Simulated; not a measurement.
**Run report: GdTiSi, single-point calculation (part 1 of 3)**

GdTiSi (P4/nmm, 6 atoms in the cell), computed with DFT r2SCAN, scalar-relativistic, plane waves, PAW, spin-polarised.

The structure derives from an entry of the Crystallography Open Database. Figures and captions count atoms from 1; the log counts them from 0 in places.

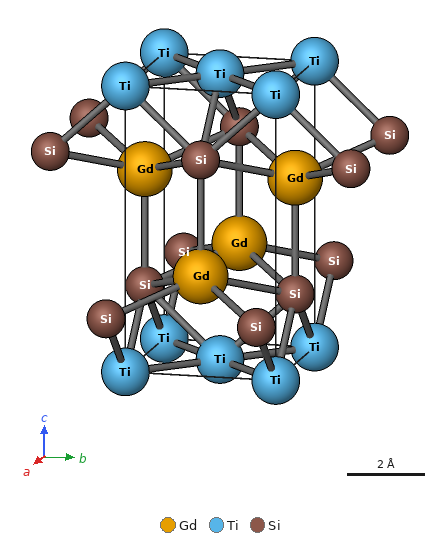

*The structure as given in the input (ball-and-stick view of the cell of the calculation, seen slightly off an axis; bonded neighbours outside the cell are drawn too). An atom can appear more than once, as a periodic image.*

Input file
```yaml
crystal:
  lattice:
    - [4.05944211, 0.0, 0.0]
    - [0.0, 4.05944211, 0.0]
    - [0.0, 0.0, 7.66538253]
  atoms:
    - { symbol: Gd, position: [0.5, 0.0, 0.651], spin: 7.0 }
    - { symbol: Gd, position: [0.0, 0.5, 0.349], spin: 7.0 }
    - { symbol: Ti, position: [0.0, 0.0, 0.0] }
    - { symbol: Ti, position: [0.5, 0.5, 0.0] }
    - { symbol: Si, position: [0.5, 0.0, 0.244] }
    - { symbol: Si, position: [0.0, 0.5, 0.756] }
basis:
  ecutwfc: 500
kpoints:
  mp_grid: { grid: [4, 4, 4] }
hamiltonian:
  xc: r2scan
scf:
  occupations: { method: gaussian, width: 0.1 }
  lower_state_search: "off"
output:
  forces: true
  stress: true
  eigenvalues: true
  populations: true
  hubbard: { sites: [{ species: Gd, l: f }] }
magnetization:
  spin_polarized: true
```

Machine: 8 threads of Arm Neoverse V2, 24 GiB of memory available, shared host.

Launch command:
```bash
dft run input.yaml --threads 8 --pin off --max-ram 14336MiB --backend cpu --events-out ev --progress --plain --runs-dir out
```

Log
```
Gd: projections on atomic orbitals take those of the free atom [Kr 4d10] 4f7 5s2 5p6 5d1 6s2, of charge +0.00 (hamiltonian.pseudopotentials.projection_atoms); the dataset's partial waves leave at most 2.5e-4 of an orbital's norm unspanned inside its sphere
Engine: dft, aarch64-unknown-linux-gnu
Pseudopotentials: kind: paw
Pseudopotential: Gd, paw, valence charge 18, recommended cutoff 500 eV (meta_gga), Gd.paw
Pseudopotential: Ti, paw, valence charge 12, recommended cutoff 500 eV (meta_gga), Ti.paw
Pseudopotential: Si, paw, valence charge 4, recommended cutoff 500 eV (meta_gga), Si.paw
Functional definition: r2SCAN
  parameter k0 = 0.174
  parameter k1 = 0.065
  parameter a1 = 4.9479
  exchange = r2scan_x(k0 = k0, k1 = k1, a1 = a1)
  correlation = r2scan_c
Crystal: 6 atoms, lattice volume = 126.318 Å³
Basis set: ecut = 500 eV, 3259 PW (Γ), exchange–correlation on 120×120×240 points (64 copies of the dense FFT grid, shifted against one another)
Bands: 50, of which v1, the nominal top of the filled ones, is band 34 counted from 1 (33 counted from 0)
Symmetry: 16 space group operations
Space group: P4/nmm (ITA 129), of the structure as read, at distance tolerance 5.0e-5 Å
Magnetic group: BNS 129.411 (UNI 1071), of the structure as read, at distance tolerance 5.0e-5 Å
k-points: 18 of 64
Non-local potential: Gd, projectors of the file, l = 0: 3, l = 1: 2, l = 2: 2, l = 3: 3
Non-local potential: Ti, projectors of the file, l = 0: 3, l = 1: 2, l = 2: 3, l = 3: 1
Non-local potential: Si, projectors of the file, l = 0: 2, l = 1: 2, l = 2: 2
PAW form: soft (Blöchl's): semilocal exchange-correlation on the pseudo side does not see the compensation charge
PAW frozen core: Gd, regenerated for the run's functional (the file was generated under x = pbe(κ = 0.804, μ = 0.2195149727645171), c = pbe(β = 0.06672455060314922))
PAW frozen core: Ti, regenerated for the run's functional (the file was generated under x = pbe(κ = 0.804, μ = 0.2195149727645171), c = pbe(β = 0.06672455060314922))
PAW frozen core: Si, regenerated for the run's functional (the file was generated under x = pbe(κ = 0.804, μ = 0.2195149727645171), c = pbe(β = 0.06672455060314922))
PAW one-centre angular grid: Gd, 2702 points (default); XC on 224 Gauss nodes
PAW one-centre angular grid: Ti, 590 points (default); XC on 160 Gauss nodes
PAW one-centre angular grid: Si, 302 points (default); XC on 160 Gauss nodes
Initial density: superposition of atomic densities (chi_scale 0.1, normalization cell)
Starting moments: Σ|m| = 14 μB on 2 of 6 sites
Initial wavefunctions: pseudopotential atomic-orbital guess
Functional: x = r2scan, c = r2scan; τ floored in thin density (d = 2e-4 eV/Å³)
```

Timing: the r2SCAN single point behind this (6 atoms in its input) took 13 s of wall time on 8 threads of Arm Neoverse V2. The machine was shared with other jobs. The program was a development build.
